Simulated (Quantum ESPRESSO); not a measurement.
# ZnS (F-43m): converging a phonon run, part 2 of 4

Which settings are enough for the phonons of ZnS (F-43m)?

Quantum ESPRESSO 7.5; DFT LDA, scalar-relativistic, plane waves, PseudoDojo norm-conserving pseudopotentials.

So far. Step 2 (A probe with smearing): A gap of 1.9 eV opens on this mesh, so the crystal is taken as an insulator; the start stands at -4.4 GPa. Step 4 (Ground state): The cell stands at -0.001 GPa, close enough for phonons. The relaxed cell has a = 5.298 Å (conventional setting).

The database entry behind the starting cell differs from later determinations by our own check (about 0.1 % short), so it need not match the best structure at ambient conditions.

### Step 5. Linear response at Γ

At q = 0 one unit cell holds all displacements; symmetry groups them into irreducible representations that are solved one by one. The response to a field gives ε∞ and the Born charges, which polar modes need.

File ph.in:

```
phonons
 &inputph
    prefix='x',
    outdir='./tmp',
    fildyn='g.dyn',
    tr2_ph=1.0d-18,
    epsil=.true.,
 /
0.000000000000 0.000000000000 0.000000000000
```

Run with:

```
OMP_NUM_THREADS=1 mpirun -n 8 ph.x -nk 8 -in ph.in > ph.out
```

Log:

```text
[banners, grids, parts of the stress and lines that vanish by symmetry left out]
[banner, memory and clock lines left out]
Program PHONON v.7.5

     ./tmp/x.save/

     IMPORTANT: XC functional enforced from input :
     Exchange-correlation= PW
                           (   1   4   0   0   0   0   0)
     Any further DFT definition will be discarded
     Please, verify this is what you really want

     G-vector sticks info

     Reading collected, re-writing distributed wavefunctions in ./tmp/

     Number and degeneracy of irreps per q-point
       N         xq(1)         xq(2)         xq(3)   N irreps
       1   0.000000000   0.000000000   0.000000000       2
        3   3

     Calculation of q =    0.0000000   0.0000000   0.0000000

     phonons

     bravais-lattice index     =            2
     lattice parameter (alat)  =      10.0109  a.u.
     unit-cell volume          =     250.8150 (a.u.)^3
     number of atoms/cell      =            2
     number of atomic types    =            2
     kinetic-energy cut-off    =      92.0000  Ry
     charge density cut-off    =     368.0000  Ry
     convergence threshold     =      1.0E-18
     beta                      =       0.7000
     number of iterations used =            4
     Exchange-correlation= PW
                           (   1   4   0   0   0   0   0)

     celldm(1)=   10.01085  celldm(2)=    0.00000  celldm(3)=    0.00000
     celldm(4)=    0.00000  celldm(5)=    0.00000  celldm(6)=    0.00000

     crystal axes: (cart. coord. in units of alat)
               a(1) = ( -0.5000  0.0000  0.5000 )
               a(2) = (  0.0000  0.5000  0.5000 )
               a(3) = ( -0.5000  0.5000  0.0000 )

     reciprocal axes: (cart. coord. in units 2 pi/alat)
               b(1) = ( -1.0000 -1.0000  1.0000 )
               b(2) = (  1.0000  1.0000  1.0000 )
               b(3) = ( -1.0000  1.0000 -1.0000 )

     Atoms inside the unit cell:

     Cartesian axes

     site n.  atom      mass           positions (alat units)
        1  Zn     65.3800   tau(    1) = (   -0.25000    0.25000    0.25000  )
        2  S      32.0600   tau(    2) = (    0.00000    0.00000    0.00000  )

     Computing dynamical matrix for
                    q = (   0.0000000   0.0000000   0.0000000 )

     25 Sym.Ops. (with q -> -q+G )

     G cutoff =  934.1797  (  29939 G-vectors)     FFT grid: ( 45, 45, 45)
     number of k points=    29
                       cart. coord. in units 2pi/alat
        k(    1) = (   0.0000000   0.0000000   0.0000000), wk =   0.0039062
        k(    2) = (  -0.1250000   0.1250000  -0.1250000), wk =   0.0312500
        k(    3) = (  -0.2500000   0.2500000  -0.2500000), wk =   0.0312500
        [... further k-points left out ...]

     PseudoPot. # 1 for Zn read from file:
     ./pseudo/Zn.upf
     Pseudo is Norm-conserving + core correction, Zval = 20.0
     Using radial grid of 1296 points,  6 beta functions with:
                l(1) =   0
                l(2) =   0
                l(3) =   1
                l(4) =   1
                l(5) =   2
                l(6) =   2

     PseudoPot. # 2 for S  read from file:
     ./pseudo/S.upf
     Pseudo is Norm-conserving + core correction, Zval =  6.0
     Using radial grid of 1132 points,  6 beta functions with:
                l(1) =   0
                l(2) =   0
                l(3) =   1
                l(4) =   1
                l(5) =   2
                l(6) =   2

     Mode symmetry, T_d (-43m)  point group:

     Electric field:
     Dielectric constant
     Born effective charges as d Force / d E

     Atomic displacements:
     There are    2 irreducible representations

     Representation     1      3 modes -  To be done

     Representation     2      3 modes -  To be done

     Alpha used in Ewald sum =   2.8000

     Electric Fields Calculation

      iter #   1   av.it.:   8.6
      thresh= 1.000E-02 alpha_mix =  0.700 |ddv_scf|^2 =  6.632E-08

      iter #   2   av.it.:  17.7
      thresh= 2.575E-05 alpha_mix =  0.700 |ddv_scf|^2 =  6.641E-09

      iter #   3   av.it.:  17.1
      thresh= 8.149E-06 alpha_mix =  0.700 |ddv_scf|^2 =  5.321E-11

      iter #   4   av.it.:  17.7
      thresh= 7.294E-07 alpha_mix =  0.700 |ddv_scf|^2 =  1.471E-12

      iter #   5   av.it.:  17.9
      thresh= 1.213E-07 alpha_mix =  0.700 |ddv_scf|^2 =  6.547E-14

      iter #   6   av.it.:  17.6
      thresh= 2.559E-08 alpha_mix =  0.700 |ddv_scf|^2 =  4.454E-16

      iter #   7   av.it.:  17.8
      thresh= 2.110E-09 alpha_mix =  0.700 |ddv_scf|^2 =  8.162E-18

      iter #   8   av.it.:  18.5
      thresh= 2.857E-10 alpha_mix =  0.700 |ddv_scf|^2 =  3.783E-20

     End of electric fields calculation

          Dielectric constant in cartesian axis

          (       6.348392085      -0.000000000      -0.000000000 )
          (      -0.000000000       6.348392085       0.000000000 )
          (      -0.000000000      -0.000000000       6.348392085 )

          Effective charges (d Force / dE) in cartesian axis without acoustic sum rule applied (asr)

           atom    1  Zn    Mean Z*:        1.90971
      Ex  (        1.90971        0.00000        0.00000 )
      Ey  (        0.00000        1.90971        0.00000 )
      Ez  (        0.00000        0.00000        1.90971 )
           atom    2  S     Mean Z*:       -1.92898
      Ex  (       -1.92898        0.00000        0.00000 )
      Ey  (        0.00000       -1.92898       -0.00000 )
      Ez  (       -0.00000       -0.00000       -1.92898 )

          Effective charges Sum: Mean:       -0.01927
             -0.01927        0.00000        0.00000
              0.00000       -0.01927       -0.00000
              0.00000        0.00000       -0.01927

          Effective charges (d Force / dE) in cartesian axis with asr applied:
           atom    1  Zn    Mean Z*:        1.91935
      E*x (        1.91935        0.00000        0.00000 )
      E*y (        0.00000        1.91935        0.00000 )
      E*z (        0.00000        0.00000        1.91935 )
           atom    2  S     Mean Z*:       -1.91935
      E*x (       -1.91935       -0.00000       -0.00000 )
      E*y (       -0.00000       -1.91935       -0.00000 )
      E*z (       -0.00000       -0.00000       -1.91935 )

     Representation #   1 modes #   1   2   3

     Self-consistent Calculation

      iter #   1   av.it.:   8.7
      thresh= 1.000E-02 alpha_mix =  0.700 |ddv_scf|^2 =  1.126E-07

      iter #   2   av.it.:  17.7
      thresh= 3.355E-05 alpha_mix =  0.700 |ddv_scf|^2 =  1.152E-08

      iter #   3   av.it.:  17.5
      thresh= 1.073E-05 alpha_mix =  0.700 |ddv_scf|^2 =  1.254E-10

      iter #   4   av.it.:  17.0
      thresh= 1.120E-06 alpha_mix =  0.700 |ddv_scf|^2 =  4.105E-13

      iter #   5   av.it.:  18.0
      thresh= 6.407E-08 alpha_mix =  0.700 |ddv_scf|^2 =  2.668E-15

      iter #   6   av.it.:  18.3
      thresh= 5.165E-09 alpha_mix =  0.700 |ddv_scf|^2 =  6.271E-17

[...]
End of self-consistent calculation

     Convergence has been achieved

     Representation #   2 modes #   4   5   6

     Self-consistent Calculation

[...]
iter #   3   av.it.:  18.2
      thresh= 8.696E-05 alpha_mix =  0.700 |ddv_scf|^2 =  2.724E-09

      iter #   4   av.it.:  18.4
      thresh= 5.219E-06 alpha_mix =  0.700 |ddv_scf|^2 =  2.191E-10

      iter #   5   av.it.:  18.4
      thresh= 1.480E-06 alpha_mix =  0.700 |ddv_scf|^2 =  1.183E-12

      iter #   6   av.it.:  19.0
      thresh= 1.088E-07 alpha_mix =  0.700 |ddv_scf|^2 =  3.803E-15

      iter #   7   av.it.:  18.5
      thresh= 6.167E-09 alpha_mix =  0.700 |ddv_scf|^2 =  1.855E-16

      iter #   8   av.it.:  18.7
      thresh= 1.362E-09 alpha_mix =  0.700 |ddv_scf|^2 =  1.879E-18

      iter #   9   av.it.:  18.4
      thresh= 1.371E-10 alpha_mix =  0.700 |ddv_scf|^2 =  1.232E-20

     End of self-consistent calculation

     Convergence has been achieved

     Number of q in the star =    1
     List of q in the star:
          1   0.000000000   0.000000000   0.000000000

          Dielectric constant in cartesian axis

          (       6.348392085      -0.000000000      -0.000000000 )
          (      -0.000000000       6.348392085       0.000000000 )
          (      -0.000000000      -0.000000000       6.348392085 )

          Effective charges (d Force / dE) in cartesian axis without acoustic sum rule applied (asr)

           atom    1  Zn    Mean Z*:        1.90971
      Ex  (        1.90971        0.00000        0.00000 )
      Ey  (        0.00000        1.90971        0.00000 )
      Ez  (        0.00000        0.00000        1.90971 )
           atom    2  S     Mean Z*:       -1.92898
      Ex  (       -1.92898        0.00000        0.00000 )
      Ey  (        0.00000       -1.92898       -0.00000 )
      Ez  (       -0.00000       -0.00000       -1.92898 )

          Effective charges Sum: Mean:       -0.01927
             -0.01927        0.00000        0.00000
              0.00000       -0.01927       -0.00000
              0.00000        0.00000       -0.01927

          Effective charges (d Force / dE) in cartesian axis with asr applied:
           atom    1  Zn    Mean Z*:        1.91935
      E*x (        1.91935        0.00000        0.00000 )
      E*y (        0.00000        1.91935        0.00000 )
      E*z (        0.00000        0.00000        1.91935 )
           atom    2  S     Mean Z*:       -1.91935
      E*x (       -1.91935       -0.00000       -0.00000 )
      E*y (       -0.00000       -1.91935       -0.00000 )
      E*z (       -0.00000       -0.00000       -1.91935 )

     Diagonalizing the dynamical matrix

     q = (    0.000000000   0.000000000   0.000000000 )

 **************************************************************************
     freq (    1) =       0.088596 [THz] =       2.955241 [cm-1]
     freq (    2) =       0.088596 [THz] =       2.955241 [cm-1]
     freq (    3) =       0.088596 [THz] =       2.955241 [cm-1]
     freq (    4) =       8.729692 [THz] =     291.191171 [cm-1]
     freq (    5) =       8.729692 [THz] =     291.191171 [cm-1]
     freq (    6) =       8.729692 [THz] =     291.191171 [cm-1]
 **************************************************************************

     Mode symmetry, T_d (-43m)  point group:

     freq (   1-   3) =          3.0  [cm-1]   --> T_2  G_15 P_4   I+R
     freq (   4-   6) =        291.2  [cm-1]   --> T_2  G_15 P_4   I+R
```

It took 2.1 min on 8 MPI ranks of Arm Neoverse V2, shared host.

Read from the output:

* miss of the charge sum rule: 0.01927 e
* largest acoustic frequency at the zone centre before the sum rule: 2.96 cm⁻¹
* highest optical zone-centre mode (no LO-TO term): 291.2 cm⁻¹
* lowest optical zone-centre mode: 291.2 cm⁻¹
* mean high-frequency dielectric constant: 6.348
* largest Born charge in size (third of the trace): 1.929 e

Born charge (rows field, columns displacement), before the sum rule (e), principal values of the symmetric part by kind of site:

| atom | atoms with these values | low | middle | high | mean |
| --- | --- | --- | --- | --- | --- |
| Zn1 | 1 | 1.91 | 1.91 | 1.91 | 1.91 |
| S2 | 1 | -1.93 | -1.93 | -1.93 | -1.93 |

In full for S2:

```
-1.93  0.00  0.00
 0.00 -1.93  0.00
 0.00  0.00 -1.93
```

High-frequency dielectric tensor:

```
6.35 0.00 0.00
0.00 6.35 0.00
0.00 0.00 6.35
```

The acoustic modes at Γ come out as far as 3.0 cm⁻¹ from zero, where they should vanish, a small numerical error; the Born charges miss their sum rule by 0.019 e, which is good.

### Step 6. Modes with the sum rule

A rigid shift of the crystal must cost nothing, but grids and finite bases break this; the acoustic sum rule is imposed before the matrix is diagonalised again. With Born charges the intensities follow, and the static dielectric tensor.

File dynmat.in:

```
 &input
    fildyn='g.dyn',
    asr='simple',
    fileig='dynmat.eig',
    lperm=.true.,
 /
```

Run with:

```
dynmat.x -in dynmat.in > dynmat.out
```

Log:

```text
[banner, memory and clock lines left out]
Program DYNMAT v.7.5

     Reading Dynamical Matrix from file g.dyn
     ...Force constants read
     ...epsilon and Z* read
     A direction for q was not specified:TO-LO splitting will be absent

     Polarizability (A^3 units)
     multiply by 0.359351 for Clausius-Mossotti correction
        15.818682   -0.000000   -0.000000
        -0.000000   15.818682   -0.000000
        -0.000000    0.000000   15.818682

     IR activities are in (D/A)^2/amu units

# mode   [cm-1]    [THz]      IR
    1     -0.00   -0.0000    0.0000
    2      0.00    0.0000    0.0000
    3      0.00    0.0000    0.0000
    4    291.19    8.7295    3.9510
    5    291.19    8.7295    3.9510
    6    291.19    8.7295    3.9510

Electronic dielectric permittivity tensor (relative, adimensional)
         6.348392   -0.000000   -0.000000
        -0.000000    6.348392   -0.000000
        -0.000000    0.000000    6.348392

 ... with zone-center polar mode contributions
         9.022401   -0.000000    0.000000
        -0.000000    9.022401   -0.000000
         0.000000   -0.000000    9.022401
```

It took 0.45 s on 1 thread.

This step gave:

| Property | Result |
| --- | --- |
| mean static dielectric constant | 9.022 |

Unit eigenvectors of the mass-weighted matrix after the sum rule; no LO-TO term. The modes at Γ (shares of kinetic energy by element, %):

| mode | frequency (cm⁻¹) | symmetry | Zn % | S % |
| --- | --- | --- | --- | --- |
| 1 | 0.0 | acoustic | 67 | 33 |
| 2 | 0.0 | acoustic | 67 | 33 |
| 3 | 0.0 | acoustic | 67 | 33 |
| 4 | 291.2 | T2 | 33 | 67 |
| 5 | 291.2 | T2 | 33 | 67 |
| 6 | 291.2 | T2 | 33 | 67 |

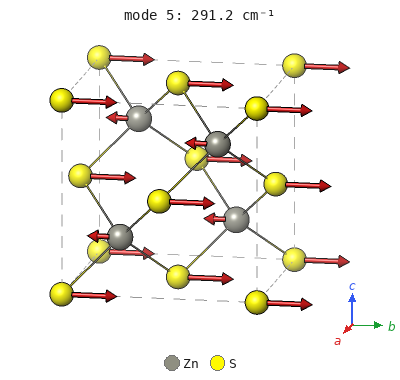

Displacement patterns of mode 5 at Γ; arrows are exaggerated. Bonds to atoms that aren't drawn are left out. Some periodic images of atoms are drawn too.

Degenerate modes summed, no LO-TO term. Lines of the infrared spectrum (strongest = 100):

| position (cm⁻¹) | lines merged | label | IR intensity, relative |
| --- | --- | --- | --- |
| 291 | 3 | T2 | 100 |

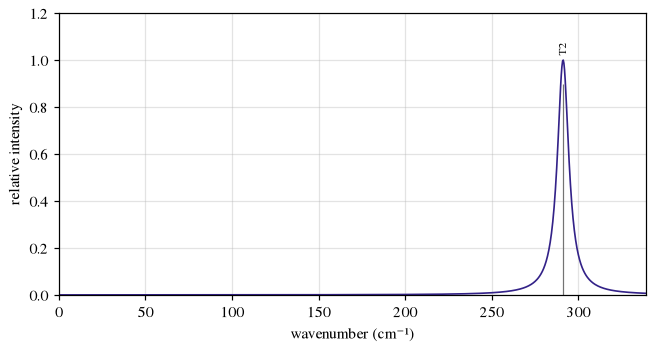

The infrared spectrum, broadened with Lorentzians of width 8 cm⁻¹; bars mark the lines.

Static dielectric tensor (ions relaxed, fixed cell):

```
9.02 0.00 0.00
0.00 9.02 0.00
0.00 0.00 9.02
```

The rule moves no optical mode by more than 0.1 cm⁻¹.

### Step 7. Modes along a direction of q (1 0 0)

A longitudinal polar mode sets up a macroscopic field that stiffens it; the term hangs on the direction from which q goes to zero.

File dynmat.in:

```
 &input
    fildyn='g.dyn',
    asr='simple',
    fileig='dynmat.eig',
    q(1)=1.0,
    q(2)=0.0,
    q(3)=0.0,
 /
```

Run with:

```
dynmat.x -in dynmat.in > dynmat.out
```

Log:

```text
[banner, memory and clock lines left out]
Program DYNMAT v.7.5

     Reading Dynamical Matrix from file g.dyn
     ...Force constants read
     ...epsilon and Z* read

     Polarizability (A^3 units)
     multiply by 0.359351 for Clausius-Mossotti correction
        15.818682   -0.000000   -0.000000
        -0.000000   15.818682   -0.000000
        -0.000000    0.000000   15.818682

     IR activities are in (D/A)^2/amu units

# mode   [cm-1]    [THz]      IR
    1     -0.00   -0.0000    0.0000
    2     -0.00   -0.0000    0.0000
    3      0.00    0.0000    0.0000
    4    291.19    8.7295    3.9510
    5    291.19    8.7295    3.9510
    6    347.13   10.4068    3.9510
```

Wall time 0.45 s (1 thread).

Numbers from this step:

* highest mode moved by the LO-TO term: 347.1 cm⁻¹

Zone-centre frequencies as printed; negative means imaginary. Modes:

| mode | frequency (cm⁻¹) |
| --- | --- |
| 1 | 0 |
| 2 | 0 |
| 3 | 0 |
| 4 | 291.2 |
| 5 | 291.2 |
| 6 | 347.1 |

The field moves one mode, from 291 to 347 cm⁻¹; the others stay.

### Step 8. Self-consistent run for the response, k mesh 4×4×4

The response is a sum over the zone, so the k mesh is scanned at a fixed cell.

File scf.in:

```
 &control
    calculation='scf',
    prefix='x',
    outdir='./tmp',
    pseudo_dir='./pseudo',
    tprnfor=.true.,
    tstress=.true.,
 /
 &system
    ibrav=2,
    celldm(1)=10.01085497,
    nat=2,
    ntyp=2,
    ecutwfc=92.0,
    occupations='fixed',
    nbnd=15,
 /
 &electrons
    conv_thr=1.0d-12,
    mixing_beta=0.7,
    electron_maxstep=100,
 /
ATOMIC_SPECIES
 Zn     65.3800  Zn.upf
 S      32.0600  S.upf
ATOMIC_POSITIONS crystal
 Zn     0.250000000   0.250000000   0.250000000
 S      0.000000000   0.000000000   0.000000000
K_POINTS automatic
 4 4 4 0 0 0
```

Run with:

```
OMP_NUM_THREADS=1 mpirun -n 8 pw.x -nk 8 -in scf.in > scf.out
```

Log:

```text
[banners, grids, parts of the stress and lines that vanish by symmetry left out]
[banner, memory and clock lines left out]
Program PWSCF v.7.5

[...]
kinetic-energy cutoff     =      92.0000  Ry
     charge density cutoff     =     368.0000  Ry
     scf convergence threshold =      1.0E-12
[...]
Exchange-correlation= SLA  PW   NOGX NOGC
                           (   1   4   0   0   0   0   0)
[...]
24 Sym. Ops. (no inversion) found
[...]
number of k points=     8
[...]
End of self-consistent calculation
[...]
highest occupied, lowest unoccupied level (ev):     7.9556   10.0642
!    total energy              =    -440.07645722 Ry
[...]
convergence has been achieved in  11 iterations
[...]
atom    1 type  1   force =     0.00000000    0.00000000    0.00000000
     atom    2 type  2   force =     0.00000000    0.00000000    0.00000000
     Total force =     0.000000     Total SCF correction =     0.000000
[...]
total   stress  (Ry/bohr**3)                   (kbar)     P=        3.81
[...]
XML data file, charge density, pseudopotentials, collected wavefunctions
```

Elapsed: 2 s, on 8 MPI ranks; 16 s of CPU time.

### Step 9. Zone-centre response, k mesh 4×4×4

It starts from a fresh copy of the ground state of step 8.

Edit ph.in of step 5 so:

```diff
@@ -4,3 +4,3 @@
     outdir='./tmp',
-    fildyn='g.dyn',
+    fildyn='s.dyn',
     tr2_ph=1.0d-18,
```

Run with:

```
OMP_NUM_THREADS=1 mpirun -n 8 ph.x -nk 8 -in ph.in > ph.out
```

Log:

```text
[banners, grids, parts of the stress and lines that vanish by symmetry left out]
[banner, memory and clock lines left out]
Program PHONON v.7.5

[...]
Exchange-correlation= PW
                           (   1   4   0   0   0   0   0)
[...]
kinetic-energy cut-off    =      92.0000  Ry
     charge density cut-off    =     368.0000  Ry
     convergence threshold     =      1.0E-18
[...]
Exchange-correlation= PW
                           (   1   4   0   0   0   0   0)
[...]
q = (   0.0000000   0.0000000   0.0000000 )
     25 Sym.Ops. (with q -> -q+G )
     G cutoff =  934.1797  (  29939 G-vectors)     FFT grid: ( 45, 45, 45)
     number of k points=     8
[...]
Mode symmetry, T_d (-43m)  point group:
[...]
Dielectric constant
[...]
End of electric fields calculation
          Dielectric constant in cartesian axis
          (       8.722031105      -0.000000000       0.000000000 )
[...]
Ey  (        0.00000        1.92452       -0.00000 )
      Ez  (        0.00000       -0.00000        1.92452 )
           atom    2  S     Mean Z*:       -2.61328
      Ex  (       -2.61328        0.00000        0.00000 )
      Ey  (        0.00000       -2.61328        0.00000 )
      Ez  (       -0.00000        0.00000       -2.61328 )
          Effective charges Sum: Mean:       -0.68876
[...]
Effective charges (d Force / dE) in cartesian axis with asr applied:
           atom    1  Zn    Mean Z*:        2.26890
[...]
atom    2  S     Mean Z*:       -2.26890
[...]
q = (    0.000000000   0.000000000   0.000000000 )
[...]
freq (    1) =       0.051146 [THz] =       1.706044 [cm-1]
     freq (    2) =       0.051146 [THz] =       1.706044 [cm-1]
     freq (    3) =       0.051146 [THz] =       1.706044 [cm-1]
     freq (    4) =       8.735781 [THz] =     291.394292 [cm-1]
     freq (    5) =       8.735781 [THz] =     291.394292 [cm-1]
     freq (    6) =       8.735781 [THz] =     291.394292 [cm-1]
[...]
Mode symmetry, T_d (-43m)  point group:
     freq (   1-   3) =          1.7  [cm-1]   --> T_2  G_15 P_4   I+R
     freq (   4-   6) =        291.4  [cm-1]   --> T_2  G_15 P_4   I+R
```

Run time: 34 s. Hardware: 8 MPI ranks.

### Step 10. Self-consistent run for the response, k mesh 6×6×6

Edit scf.in of step 8 so:

```diff
@@ -29,2 +29,2 @@
 K_POINTS automatic
- 4 4 4 0 0 0
+ 6 6 6 0 0 0
```

Run with:

```
OMP_NUM_THREADS=1 mpirun -n 8 pw.x -nk 8 -in scf.in > scf.out
```

Log:

```text
[banners, grids, parts of the stress and lines that vanish by symmetry left out]
[banner, memory and clock lines left out]
Program PWSCF v.7.5

[...]
kinetic-energy cutoff     =      92.0000  Ry
     charge density cutoff     =     368.0000  Ry
     scf convergence threshold =      1.0E-12
[...]
Exchange-correlation= SLA  PW   NOGX NOGC
                           (   1   4   0   0   0   0   0)
[...]
24 Sym. Ops. (no inversion) found
[...]
number of k points=    16
[...]
End of self-consistent calculation
[...]
highest occupied, lowest unoccupied level (ev):     7.9305   10.0521
!    total energy              =    -440.08041623 Ry
[...]
convergence has been achieved in  10 iterations
[...]
atom    1 type  1   force =    -0.00000000   -0.00000000    0.00000000
     atom    2 type  2   force =     0.00000000    0.00000000   -0.00000000
     Total force =     0.000000     Total SCF correction =     0.000000
[...]
total   stress  (Ry/bohr**3)                   (kbar)     P=        0.23
[...]
XML data file, charge density, pseudopotentials, collected wavefunctions
```

Elapsed: 2.8 s, on 8 MPI ranks.

(Part 2 of 4 ends here.)

[Host names and launcher messages were left out of these logs when they were recorded.]

[Logs are printed without paths, hosts, clocks, repeated set-up lines and the standing remarks that a program may print on its own settings, such as how far it seeks lower states.]

[Hosts, paths, dates, database ids (printed as entryN), source tags and the programs' standing remarks are cut or masked in the printed files.]
